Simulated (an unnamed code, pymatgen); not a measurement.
# The cell of ThS by four functionals, against the measured one

ThS, cubic, space group Fm3̄m (No. 225), with a = 5.671 Å, as measured (Journal of Nuclear Materials 39, 303 (1971)). The cell and the atoms were relaxed at zero pressure with four functionals in the unnamed code.

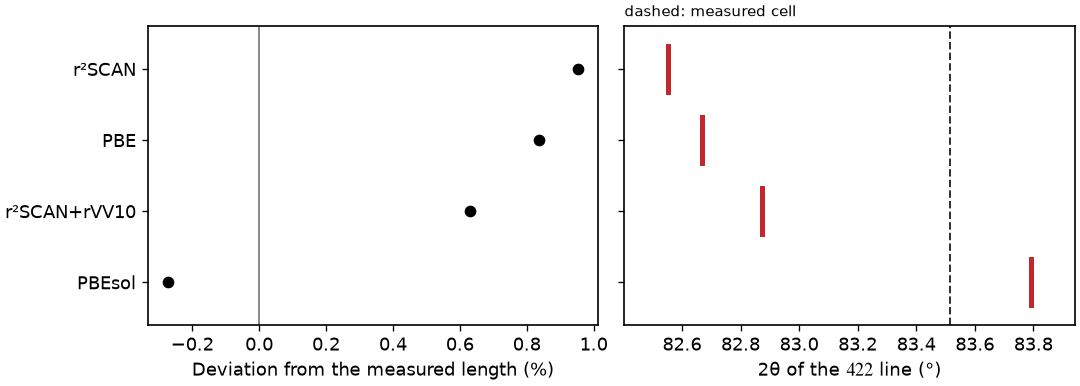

The volume deviates by −0.8 % with PBEsol, the smallest cell, to +2.9 % with r²SCAN, the largest. The dispersion correction in r²SCAN+rVV10 makes the cell's volume 1.0 % smaller than with r²SCAN alone. In a powder pattern that matters: with Cu Kα radiation (1.5418 Å) the (422) line stands at 83.51° for the measured cell and between 82.55° and 83.79° for the computed ones, a smaller cell giving the larger angle. The computed cells leave out thermal expansion and zero-point motion, which usually make a real cell slightly larger; the temperature of the measurement isn't recorded.

```
  functional  a (Å)  volume (%)
    measured  5.671            
      PBEsol  5.656        −0.8
r²SCAN+rVV10  5.707        +1.9
         PBE  5.718        +2.5
      r²SCAN  5.725        +2.9
```

Wall times of the underlying runs (ThS), all on 2 threads of Intel Xeon Platinum 8488C (Sapphire Rapids), shared host:

| program | run | level | atoms | k-mesh | cutoff | wall time |
| --- | --- | --- | --- | --- | --- | --- |
| pymatgen | X-ray powder pattern | – | – | – | – | 1.1 s |
| unnamed code | cell relaxation | PBEsol | 2 | 8×8×8 | 420 eV | 2.5 s |
| unnamed code | cell relaxation | r2SCAN | 2 | 8×8×8 | 500 eV | 5.2 s |
| unnamed code | cell relaxation | r2SCAN+rVV10 | 2 | 8×8×8 | 500 eV | 12 s |
| unnamed code | cell relaxation | PBE | 2 | 8×8×8 | 420 eV | 2.3 s |
